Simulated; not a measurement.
# The hydrogen on a lattice site H_F in K2TiF6 (P-3m1) at charge −1

One charge state (−1) of a hydrogen on a lattice site in K2TiF6 (P-3m1), run in a cell of 54 host atoms with 1 F taken out and 1 H put in.

Method: plane-wave PAW DFT, PBEsol; relaxation and single points of a defect supercell at fixed charge in a uniform background.

### Step 1. The starting structure

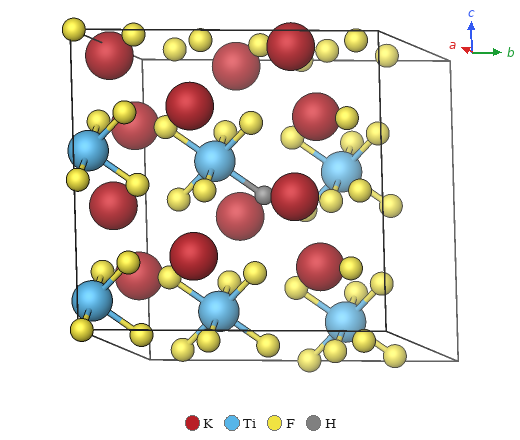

The cell as given, from a free direction (potassium red, titanium blue, fluorine yellow, hydrogen grey). Bonds to atoms that aren't drawn are left out. Some periodic images of atoms are drawn too.

The cell holds 54 atoms: 12 K, 6 Ti, 35 F and 1 H. Cell: a = 9.892 Å, b = 9.892 Å, c = 9.271 Å, α = 90.0°, β = 90.0°, γ = 120.0°. It derives from K2TiF6 (space group P-3m1). Nearest the centre at fractional (0.667, 0.490, 0.387): H15 at 0.00 Å, Ti36 at 1.87 Å, F50 at 2.60 Å, F48 at 2.60 Å, F17 at 2.69 Å, F12 at 2.69 Å, K6 at 2.81 Å, K1 at 2.88 Å. The cell carries charge −1.

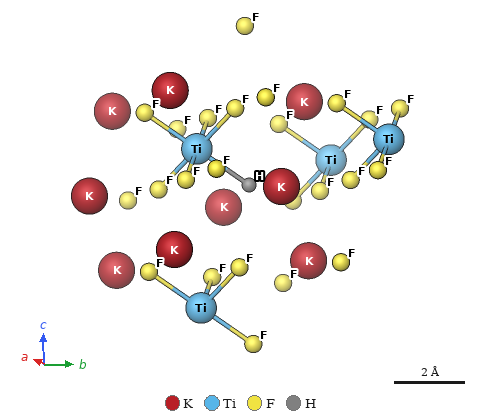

The atoms within 5 Å of the centre.

Structure file:

```xyz
54
Lattice="8.5671 4.9462 0.0000 -8.5671 4.9462 0.0000 0.0000 0.0000 9.2708" Properties=species:S:1:pos:R:3 pbc="T T T"
K    -5.7114    3.2975    3.2439
K     0.0000    3.2975    3.2439
K     5.7114    3.2975    3.2439
K    -2.8557    1.6487    1.3915
K     2.8557    1.6487    1.3915
K     0.0000    6.5950    1.3915
Ti    0.0000    0.0000    0.0000
Ti   -2.8557    4.9462    0.0000
Ti    2.8557    4.9462    0.0000
F     1.3456    0.7769    3.5904
F    -1.5101    5.7231    3.5904
F     4.2013    5.7231    3.5904
F    -1.3456    0.7769    3.5904
F    -4.2013    5.7231    3.5904
H     1.5101    5.7231    3.5904
F    -2.8557    3.3924    3.5904
F     2.8557    3.3924    3.5904
F     0.0000    8.3386    3.5904
F     0.0000    1.5538    1.0450
F    -2.8557    6.5000    1.0450
F     2.8557    6.5000    1.0450
F    -4.2013    4.1693    1.0450
F     1.5101    4.1693    1.0450
F     7.2215    4.1693    1.0450
F    -7.2215    4.1693    1.0450
F    -1.5101    4.1693    1.0450
F     4.2013    4.1693    1.0450
K    -5.7114    3.2975    7.8793
K     0.0000    3.2975    7.8793
K     5.7114    3.2975    7.8793
K    -2.8557    1.6487    6.0269
K     2.8557    1.6487    6.0269
K     0.0000    6.5950    6.0269
Ti    0.0000    0.0000    4.6354
Ti   -2.8557    4.9462    4.6354
Ti    2.8557    4.9462    4.6354
F     1.3456    0.7769    8.2258
F    -1.5101    5.7231    8.2258
F     4.2013    5.7231    8.2258
F    -1.3456    0.7769    8.2258
F    -4.2013    5.7231    8.2258
F     1.5101    5.7231    8.2258
F    -2.8557    3.3924    8.2258
F     2.8557    3.3924    8.2258
F     0.0000    8.3386    8.2258
F     0.0000    1.5538    5.6804
F    -2.8557    6.5000    5.6804
F     2.8557    6.5000    5.6804
F    -4.2013    4.1693    5.6804
F     1.5101    4.1693    5.6804
F     7.2215    4.1693    5.6804
F    -7.2215    4.1693    5.6804
F    -1.5101    4.1693    5.6804
F     4.2013    4.1693    5.6804
```

The host's dielectric constants go in as inputs: (2.35, 2.35, 2.30) for the electrons alone, (9.46, 9.46, 10.69) with the ions, from a response run on this crystal (DFPT, PBEsol) at that run's own cell.

The cell's shortest repeat is 9.3 Å.

The run is spin-polarised, with the moment locked to 1 μB.

### Step 2. Relaxation, PBEsol

Each atom starts 0.05 Å or so off its site in a random direction: a symmetric start keeps its symmetry, and would miss off-centre moves and Jahn–Teller distortions. Forces are taken at one point at (¼, ¼, ¼). The cell holds 1 electron more than the neutral one, with a uniform background that keeps it neutral on the whole. The electron count is odd, so at least one spin is unpaired; this run locks the moment at 1 μB.

The input, qm1_M1.relax/input.yaml:

```yaml
crystal:
  lattice:
    - [8.56710139, 4.94621829, 0.0]
    - [-8.56710139, 4.94621829, 0.0]
    - [0.0, 0.0, 4.63539788]
  atoms:
    - { symbol: K, position: [0.0, 0.66666667, 0.69981213] }
    - { symbol: K, position: [0.33333333, 0.33333333, 0.69981213] }
    - { symbol: K, position: [0.66666667, 0.0, 0.69981213] }
    - { symbol: K, position: [0.0, 0.33333333, 0.30018787] }
    - { symbol: K, position: [0.33333333, 0.0, 0.30018787] }
    - { symbol: K, position: [0.66666667, 0.66666667, 0.30018787] }
    - { symbol: Ti, position: [0.0, 0.0, 0.0] }
    - { symbol: Ti, position: [0.33333333, 0.66666667, 0.0] }
    - { symbol: Ti, position: [0.66666667, 0.33333333, 0.0] }
    - { symbol: F, position: [0.15707123, 0.0, 0.77455413] }
    - { symbol: F, position: [0.49040457, 0.66666667, 0.77455413] }
    - { symbol: F, position: [0.8237379, 0.33333333, 0.77455413] }
    - { symbol: F, position: [0.0, 0.15707123, 0.77455413] }
    - { symbol: F, position: [0.33333333, 0.8237379, 0.77455413] }
    - { symbol: F, position: [0.66666667, 0.49040457, 0.77455413] }
    - { symbol: F, position: [0.1762621, 0.50959543, 0.77455413] }
    - { symbol: F, position: [0.50959543, 0.1762621, 0.77455413] }
    - { symbol: F, position: [0.84292877, 0.84292877, 0.77455413] }
    - { symbol: F, position: [0.15707123, 0.15707123, 0.22544587] }
    - { symbol: F, position: [0.49040457, 0.8237379, 0.22544587] }
    - { symbol: F, position: [0.8237379, 0.49040457, 0.22544587] }
    - { symbol: F, position: [0.1762621, 0.66666667, 0.22544587] }
    - { symbol: F, position: [0.50959543, 0.33333333, 0.22544587] }
    - { symbol: F, position: [0.84292877, 0.0, 0.22544587] }
    - { symbol: F, position: [0.0, 0.84292877, 0.22544587] }
    - { symbol: F, position: [0.33333333, 0.50959543, 0.22544587] }
    - { symbol: F, position: [0.66666667, 0.1762621, 0.22544587] }
  supercell: [1, 1, 2]
  defects: [{ substitution: { at: 14, symbol: H } }]
total_charge: -1
basis:
  ecutwfc: 420
  xc_grid: 2
hamiltonian:
  xc: pbesol
kpoints:
  mp_grid: { grid: [1, 1, 1], shift: [0.25, 0.25, 0.25] }
magnetization:
  spin_polarized: true
  initial_magnetization: 1
  spin_locking: { lock_magnetization: hard }
scf:
  occupations: { method: fixed }
  max_iter: 60
output:
  forces: true
  charged_corrections: { epsilon: [2.35, 2.35, 2.3], static_epsilon: [9.46, 9.46, 10.69] }
relax:
  f_tol: 0.02
  max_steps: 80
  random_displacement: { amplitude: 0.05, seed: 6685 }
checkpoint:
  write: "../qm1_M1.relax.run"
  compress: false
  write_wavefunctions: true
  write_every: 100000
```

Command:

```
$ dft run input.yaml --threads 4 --pin off --max-ram 7536MiB --backend cpu --events-out ev --progress --plain --runs-dir out
```

Numbers of over 12 decimals in the logs are rounded to 6 here.

Log:

```text
[... repeated set-up lines and file paths are left out, and long positions are rounded to six places ...]
Engine: dft, aarch64-unknown-linux-gnu
Pseudopotentials: kind: paw
Pseudopotential: K, paw, valence charge 9, recommended cutoff 420 eV (normal), K.paw
Pseudopotential: Ti, paw, valence charge 12, recommended cutoff 420 eV (normal), Ti.paw
Pseudopotential: F, paw, valence charge 7, recommended cutoff 420 eV (normal), F.paw
Pseudopotential: H, paw, valence charge 1, recommended cutoff 420 eV (normal), H.paw
Functional definition: PBEsol
  exchange = pbesol_x
  correlation = pbesol_c
Crystal: 54 atoms, lattice volume = 785.695 Å³
Basis set: ecut = 420 eV, 15427 PW (Γ), exchange–correlation on 144×144×128 points (8 copies of the dense FFT grid, shifted against one another)
Bands: 268, of which v1, the nominal top of the filled ones, is band 214 counted from 1 (213 counted from 0)
Symmetry: 1 space group operations
k-points: 1
Non-local potential: K, projectors of the file, l = 0: 3, l = 1: 2, l = 2: 2
Non-local potential: Ti, projectors of the file, l = 0: 3, l = 1: 2, l = 2: 3, l = 3: 1
Non-local potential: F, projectors of the file, l = 0: 2, l = 1: 2, l = 2: 1
Non-local potential: H, projectors of the file, l = 0: 2, l = 1: 1
PAW form: soft (Blöchl's): semilocal exchange-correlation on the pseudo side does not see the compensation charge
PAW frozen core: K, regenerated for the run's functional, and the local potential with it (the file was generated under x = pbe(κ = 0.804, μ = 0.219515), c = pbe(β = 0.066725))
PAW frozen core: Ti, regenerated for the run's functional, and the local potential with it (the file was generated under x = pbe(κ = 0.804, μ = 0.219515), c = pbe(β = 0.066725))
PAW frozen core: F, regenerated for the run's functional, and the local potential with it (the file was generated under x = pbe(κ = 0.804, μ = 0.219515), c = pbe(β = 0.066725))
PAW one-centre angular grid: K, 110 points (default); XC on 64 Gauss nodes
PAW one-centre angular grid: Ti, 590 points (default); XC on 64 Gauss nodes
PAW one-centre angular grid: F, 110 points (default); XC on 64 Gauss nodes
PAW one-centre angular grid: H, 110 points (default); XC on 64 Gauss nodes
Initial density: superposition of atomic densities (chi_scale 0.1, normalization cell, long waves kept (reshape's long-wave potential 0.31 eV rms))
Starting moments: Σ|m| = 1 μB on 54 of 54 sites
Initial wavefunctions: pseudopotential atomic-orbital guess
Functional: x = pbesol(κ = 0.804, μ = 0.123457), c = pbesol(β = 0.046)
SCF iter   1: F=—  HF=-61183.866659 eV  |F-HF|=—  |Δ(HF+E_count)|=         —  Δρ=8.67e-2 (↑8.67e-2 ↓8.25e-2)  dr2=2.39e2  dr2_m=4.30e-1  M=1.000 μB ∫|m|=1.096 μB  β_m=0.30  ethr=3.10e-3  ⟨swp⟩=4.0  Hψ=1777  notcnv=0  defer=86
preconditioner: auto → Resta (q_TF=auto, 2.465 Å⁻¹)  ε∞=4.5  [insulator: Δε(μ)=0.041 eV  Ē_g=13.295 eV  n_scr=198 (ndim 8)  ℏωp=25.0 eV  f_vac=0.000  ε∞_Penn≈4.5]
spin=Collinear: Resta preconditioning applied to the charge; magnetization (m = ρ↑ − ρ↓) channel mixes plain (no charge-response kernel on spin).
SCF iter   2: F=—  HF=-61144.635695 eV  |F-HF|=—  |Δ(HF+E_count)|=    3.92e1  Δρ=3.05e-2 (↑3.05e-2 ↓2.41e-2)  dr2=3.38e1  dr2_m=7.23e-1  M=1.000 μB ∫|m|=1.082 μB  β_m=0.31  ethr=3.10e-3  ⟨swp⟩=3.0  Hψ=1033  notcnv=0  defer=98
SCF iter   3: F=—  HF=-61139.642828 eV  |F-HF|=—  |Δ(HF+E_count)|=    4.99e0  Δρ=1.88e-2 (↑1.88e-2 ↓1.57e-2)  dr2=1.70e1  dr2_m=2.79e-1  M=1.000 μB ∫|m|=1.079 μB  β_m=0.40  ethr=3.10e-3  ⟨swp⟩=2.5  Hψ=1012  notcnv=0  defer=99
SCF iter   4: F=—  HF=-61136.226403 eV  |F-HF|=—  |Δ(HF+E_count)|=    3.42e0  Δρ=2.33e-2 (↑2.33e-2 ↓9.65e-3)  dr2=1.25e1  dr2_m=7.97e-1  M=1.000 μB ∫|m|=1.128 μB  β_m=0.56  ethr=3.10e-3  ⟨swp⟩=2.0  Hψ=983  notcnv=0  defer=97
SCF iter   5: F=—  HF=-61136.312665 eV  |F-HF|=—  |Δ(HF+E_count)|=   8.63e-2  Δρ=2.84e-2 (↑2.84e-2 ↓8.64e-3)  dr2=1.58e1  dr2_m=1.00e0  M=1.000 μB ∫|m|=1.165 μB  β_m=0.46  ethr=2.92e-3  ⟨swp⟩=3.0  Hψ=1006  notcnv=0  defer=100
SCF iter   6: F=—  HF=-61134.326407 eV  |F-HF|=—  |Δ(HF+E_count)|=    1.99e0  Δρ=2.20e-2 (↑2.20e-2 ↓4.38e-3)  dr2=7.67e0  dr2_m=7.92e-1  M=1.000 μB ∫|m|=1.216 μB  β_m=0.52  ethr=2.92e-3  ⟨swp⟩=2.0  Hψ=786  notcnv=0  defer=98
SCF iter   7: F=—  HF=-61134.508228 eV  |F-HF|=—  |Δ(HF+E_count)|=   1.82e-1  Δρ=2.20e-2 (↑2.20e-2 ↓4.09e-3)  dr2=8.65e0  dr2_m=7.25e-1  M=1.000 μB ∫|m|=1.191 μB  β_m=0.44  ethr=1.80e-3  ⟨swp⟩=2.5  Hψ=1119  notcnv=0  defer=92
SCF iter   8: F=—  HF=-61134.279466 eV  |F-HF|=—  |Δ(HF+E_count)|=   2.29e-1  Δρ=2.29e-2 (↑2.29e-2 ↓2.17e-3)  dr2=8.19e0  dr2_m=8.79e-1  M=1.000 μB ∫|m|=1.229 μB  β_m=0.52  ethr=1.80e-3  ⟨swp⟩=3.0  Hψ=942  notcnv=0  defer=89
SCF iter   9: F=—  HF=-61133.864107 eV  |F-HF|=—  |Δ(HF+E_count)|=   4.15e-1  Δρ=2.09e-2 (↑2.09e-2 ↓1.55e-3)  dr2=6.52e0  dr2_m=7.88e-1  M=1.000 μB ∫|m|=1.253 μB  β_m=0.67  ethr=1.80e-3  ⟨swp⟩=1.5  Hψ=521  notcnv=0  defer=98
SCF iter  10: F=—  HF=-61133.684765 eV  |F-HF|=—  |Δ(HF+E_count)|=   1.79e-1  Δρ=2.05e-2 (↑2.05e-2 ↓2.19e-3)  dr2=6.14e0  dr2_m=7.65e-1  M=1.000 μB ∫|m|=1.237 μB  β_m=0.83  ethr=1.53e-3  ⟨swp⟩=1.5  Hψ=518  notcnv=0  defer=95
SCF iter  11: F=—  HF=-61133.855303 eV  |F-HF|=—  |Δ(HF+E_count)|=   1.71e-1  Δρ=1.75e-2 (↑1.75e-2 ↓3.42e-3)  dr2=5.23e0  dr2_m=4.90e-1  M=1.000 μB ∫|m|=1.210 μB  β_m=0.62  ethr=1.44e-3  ⟨swp⟩=3.0  Hψ=1448  notcnv=0  defer=87
SCF iter  12: F=—  HF=-61133.762907 eV  |F-HF|=—  |Δ(HF+E_count)|=   9.24e-2  Δρ=1.98e-2 (↑1.98e-2 ↓1.05e-3)  dr2=5.87e0  dr2_m=6.97e-1  M=1.000 μB ∫|m|=1.231 μB  β_m=0.61  ethr=1.22e-3  ⟨swp⟩=2.0  Hψ=692  notcnv=0  defer=95
SCF iter  13: F=—  HF=-61133.667914 eV  |F-HF|=—  |Δ(HF+E_count)|=   9.50e-2  Δρ=1.97e-2 (↑1.97e-2 ↓8.72e-4)  dr2=5.98e0  dr2_m=6.93e-1  M=1.000 μB ∫|m|=1.235 μB  β_m=0.51  ethr=1.22e-3  ⟨swp⟩=2.0  Hψ=601  notcnv=0  defer=86
SCF iter  14: F=—  HF=-61133.731497 eV  |F-HF|=—  |Δ(HF+E_count)|=   6.36e-2  Δρ=1.88e-2 (↑1.88e-2 ↓4.27e-4)  dr2=5.32e0  dr2_m=6.37e-1  M=1.000 μB ∫|m|=1.239 μB  β_m=0.40  ethr=1.22e-3  ⟨swp⟩=2.0  Hψ=483  notcnv=0  defer=94
SCF iter  15: F=—  HF=-61133.647420 eV  |F-HF|=—  |Δ(HF+E_count)|=   8.41e-2  Δρ=1.71e-2 (↑1.71e-2 ↓3.16e-4)  dr2=4.43e0  dr2_m=5.28e-1  M=1.000 μB ∫|m|=1.204 μB  β_m=0.32  ethr=1.22e-3  ⟨swp⟩=1.0  Hψ=517  notcnv=0  defer=89
SCF iter  16: F=—  HF=-61133.659549 eV  |F-HF|=—  |Δ(HF+E_count)|=   1.21e-2  Δρ=1.57e-2 (↑1.57e-2 ↓3.57e-4)  dr2=3.79e0  dr2_m=4.40e-1  M=1.000 μB ∫|m|=1.200 μB  β_m=0.26  ethr=1.04e-3  ⟨swp⟩=1.0  Hψ=517  notcnv=0  defer=82
[...]
[... the SCF cycles and remarks between the steps are left out from here to the last step ...]
relax step   2: F+E_penalty+E_count = -61134.06066174 eV  Δ(F+E_penalty+E_count) = -4.893e-1 eV  max|allowed force component| = 8.656e-1 eV/Å  Δτ_max = 0.1983 Å  (47 SCF iters, dr2 threshold 1.00e-4 eV, accepted)
relax step   3: F+E_penalty+E_count = -61134.34559895 eV  Δ(F+E_penalty+E_count) = -2.849e-1 eV  max|allowed force component| = 1.259e-1 eV/Å  Δτ_max = 0.1734 Å  (50 SCF iters, dr2 threshold 4.68e-5 eV, accepted)
relax step   4: F+E_penalty+E_count = -61134.35458700 eV  Δ(F+E_penalty+E_count) = -8.988e-3 eV  max|allowed force component| = 1.175e-1 eV/Å  Δτ_max = 0.0644 Å  (52 SCF iters, dr2 threshold 9.91e-7 eV, accepted)
relax step   5: F+E_penalty+E_count = -61134.36274354 eV  Δ(F+E_penalty+E_count) = -8.157e-3 eV  max|allowed force component| = 5.101e-2 eV/Å  Δτ_max = 0.0475 Å  (53 SCF iters, dr2 threshold 8.63e-7 eV, accepted)
relax step   6: F+E_penalty+E_count = -61134.36424237 eV  Δ(F+E_penalty+E_count) = -1.499e-3 eV  max|allowed force component| = 2.898e-2 eV/Å  Δτ_max = 0.0191 Å  (51 SCF iters, dr2 threshold 4.91e-7 eV, accepted)
relax step   7: F+E_penalty+E_count = -61134.36525945 eV  Δ(F+E_penalty+E_count) = -1.017e-3 eV  max|allowed force component| = 2.316e-2 eV/Å  Δτ_max = 0.0085 Å  (39 SCF iters, accepted)
relax step   8: F+E_penalty+E_count = -61134.36584721 eV  Δ(F+E_penalty+E_count) = -5.878e-4 eV  max|allowed force component| = 3.173e-2 eV/Å  Δτ_max = 0.0189 Å  (41 SCF iters, accepted)
relax step   9: F+E_penalty+E_count = -61134.36620818 eV  Δ(F+E_penalty+E_count) = -3.610e-4 eV  max|allowed force component| = 2.873e-2 eV/Å  Δτ_max = 0.0182 Å  (45 SCF iters, dr2 threshold 6.43e-7 eV, accepted)
relax step  10: F+E_penalty+E_count = -61134.36675114 eV  Δ(F+E_penalty+E_count) = -5.430e-4 eV  max|allowed force component| = 7.280e-3 eV/Å  Δτ_max = 0.0063 Å  (36 SCF iters, dr2 threshold 6.77e-7 eV, accepted)
iter 1 solved again at ethr=4.35e-12 eV; its pass at ethr=3.10e-3 eV (dr2=1.86e-8 eV) is discarded
SCF iter   1: F=—  HF=-61134.366751 eV  |F-HF|=—  |Δ(HF+E_count)|=         —  Δρ=1.11e-6 (↑1.11e-6 ↓8.47e-8)  dr2=1.87e-8  dr2_m=2.20e-9  M=1.000 μB ∫|m|=1.127 μB  β_m=0.30  ethr=4.35e-12  ⟨swp⟩=1.0  Hψ=1302  notcnv=0  defer=74
SCF iter   2: F=—  HF=-61134.366751 eV  |F-HF|=—  |Δ(HF+E_count)|=   1.67e-8  Δρ=9.77e-6 (↑9.77e-6 ↓2.26e-7)  dr2=1.56e-6  dr2_m=1.67e-7  M=1.000 μB ∫|m|=1.127 μB  β_m=0.17  ethr=4.35e-12  ⟨swp⟩=2.5  Hψ=972  notcnv=0  recentre
iter 3 did not close the SCF: its close was put off for a magnetic moment that had not settled (scf_convergence_deferred on its scf_iter line)
SCF iter   3: F=-61134.366751 eV  HF=-61134.366751 eV  |F-HF|=1.66e-8  |Δ(HF+E_count)|=   1.67e-8  Δρ=1.13e-6 (↑1.13e-6 ↓7.63e-8)  dr2=1.89e-8  dr2_m=2.24e-9  M=1.000 μB ∫|m|=1.127 μB  β_m=0.11  ethr=4.35e-12  ⟨swp⟩=1.0  Hψ=1305  notcnv=0
SCF iter   4: F=-61134.366751 eV  HF=-61134.366751 eV  |F-HF|=4.00e-10  |Δ(HF+E_count)|=  2.26e-10  Δρ=2.84e-7 (↑2.84e-7 ↓7.15e-8)  dr2=7.46e-10  dr2_m=1.48e-10  M=1.000 μB ∫|m|=1.127 μB  ethr=4.35e-12  ⟨swp⟩=1.0  Hψ=1006  notcnv=0
SCF 11 converged in 4 iterations: F = -61134.366751 eV  dr2 = 7.46e-10
relax step  11: F+E_penalty+E_count = -61134.36675115 eV  Δ(F+E_penalty+E_count) = -1.583e-8 eV  max|allowed force component| = 7.272e-3 eV/Å  Δτ_max = 0.0000 Å  (4 SCF iters, accepted)
NSCF: frozen V_eff on 1 k-points
the band table was solved once a step of the walk had ended and its energy, with any forces and stress, was formed, with the checks that follow a solve (2232 applications of the Hamiltonian). They found nothing against the state; [...]
SCF converged after 4 iterations
Magnetization: 1.0000 μB (214.0000 up, 213.0000 down)
Absolute magnetization: 1.1222 μB (∫|ρ↑−ρ↓|, with the PAW one-centre terms)
Spin contamination: 0.0016 ħ² per cell (⟨S²⟩ above its minimum at these occupations)
Per-site moments (μB) at R_I (Å): [(0.000104094, 1.150652), (6.77347041169001e-5, 1.152901), (0.000138046, 1.155194), [... 51 left out ...]
Free energy (F): -61134.366751 eV
Harris-Foulkes:  -61134.366751 eV  (|F-HF|=4.00e-10)
Internal energy: -61134.366751 eV  (E = F + TS)
E sigma→0 (E₀):  -61134.366751 eV
Fermi energy:    6.671912 (↑ 6.671912, ↓ 3.758002) eV
--- Per-component energies (eV) ---
  E_band       = -3974.110065
  E_kinetic    = 11913.496079
  E_local      = -35976.153419  (includes V_loc(G=0)·N_el)
  E_nonlocal   = 2766.728458
  E_hartree    = 13622.166250
  E_xc         = -4959.171278
  E_vxc        = -6274.746188  (∫ρ·V_xc dr)
  E_paw        = -22034.891556  (= ΣΔE_a)
  E_vpaw       = -3647.837379  (= ΣTr[D̂ρ^β])
  E_aug_tail   = 0.069659  (compensation charges beyond the density's cutoff)
  E_ewald      = -26470.227365
  E_core_change = 3.616420  (= ΣΔE_core)
  E_smearing   = -0.000000  (= −TS)
  E_closure    = -0.000000  (closes the sum)
  E_deformation_potential = -13.136691  (in the stress; not in F)
  Σ components = -61134.366751   (vs F -61134.366751, Δ=0.00e0)
--- Forces (eV/Å), atoms counted from 1 ---
  atom   1  K      0.00007438     0.00054658     0.00080317
  atom   2  K      0.00039142     0.00023687     0.00088816
  [... 3 atoms left out ...]
  atom   6  K     -0.00074550     0.00045948     0.00093200
  [... 5 atoms left out ...]
  atom  12  F      0.00157841     0.00090391     0.00195692
  [... 2 atoms left out ...]
  atom  15  H      0.00029286     0.00050560    -0.00047521
  [... 1 atom left out ...]
  atom  17  F      0.00031087    -0.00113144     0.00044619
  [... 5 atoms left out ...]
  atom  23  F     -0.00150258    -0.00050767    -0.00172734
  [... 12 atoms left out ...]
  atom  36  Ti    -0.00225818     0.00636622     0.00220981
  [... 11 atoms left out ...]
  atom  48  F     -0.00206397    -0.00403360    -0.00727188
  [... 1 atom left out ...]
  atom  50  F      0.00033303    -0.00085894     0.00461268
  [... 4 atoms left out ...]
  max |Σ_I F_I| component: 7.00e-6 eV/Å
--- Charged-cell corrections in eV (Makov–Payne, q = -1.000 e, ε = [9.460, 9.460, 10.690]) ---
  F (periodic)     = -61134.366751  (uncorrected; the corrections below are reported, never added to it)
  E_corr1          = +0.226330  (monopole, q²α_M/2ε̄L, of the cell on which ε is isotropic)
  F Makov-Payne    = -61134.140421  (F + E_corr1; no measured alignment; for a localised charge, not one spread in a band: unchecked)
  no potential alignment in this run, which stands beside a crystal: run the host's input off dft write-host-input, and read the two finished runs by dft place-levels (neither reads a slab, a wire or a sheet, whose cell leaves a vacuum)
--- Band table (eV) ---
  k-point 0 ↑: bands = ["-53.0493", "-53.0330", "-53.0232", "-53.0157", [... 260 left out ...] "12.8939", "12.9117", "12.9648", "13.0014"]
  k-point 0 ↓: bands = ["-52.8865", "-52.8642", "-52.8500", "-52.8392", [... 260 left out ...] "12.8975", "12.9159", "12.9684", "13.0063"]
--- Relaxed structure (11 steps of the walk, 11 accepted, 0 SCFs on fresh bases) ---
  F+E_penalty+E_count = -61134.36675115 eV   max|allowed force component| = 7.272e-3 eV/Å
  atoms:
    - { symbol: K, position: [0.001866, 0.666738, 0.350944] }
    - { symbol: K, position: [0.333787, 0.332832, 0.350823] }
    [... 3 atoms left out ...]
    - { symbol: K, position: [0.666579, 0.667606, 0.146269] }
    [... 5 atoms left out ...]
    - { symbol: F, position: [0.826930, 0.337102, 0.387649] }
    [... 2 atoms left out ...]
    - { symbol: H, position: [0.667305, 0.482401, 0.391064] }
    [... 1 atom left out ...]
    - { symbol: F, position: [0.510785, 0.180846, 0.384676] }
    [... 5 atoms left out ...]
    - { symbol: F, position: [0.507809, 0.334471, 0.112647] }
    [... 12 atoms left out ...]
    - { symbol: Ti, position: [0.667346, 0.332660, 0.501539] }
    [... 11 atoms left out ...]
    - { symbol: F, position: [0.822607, 0.495115, 0.610151] }
    [... 1 atom left out ...]
    - { symbol: F, position: [0.509427, 0.337191, 0.609871] }
    [... 4 atoms left out ...]
```

Wall time 11 min (4 threads of Arm Neoverse V2, shared host); peak memory 2.4 GiB; 45 min of CPU time.

(Part 1 of 2 ends here.)

[Logs are printed without paths, hosts, clocks, repeated set-up lines and the standing remarks that a program may print on its own settings, such as how far it seeks lower states.]

[Hosts, paths, dates, database ids (printed as entryN), source tags and the programs' standing remarks are cut or masked in the printed files.]

[A defect's name tells the site on which it was built; relaxed atoms can leave that site.]

[For some hosts the program warned that the k-mesh of the response run may be too coarse for force constants and the static dielectric constant; such warnings are not shown here.]
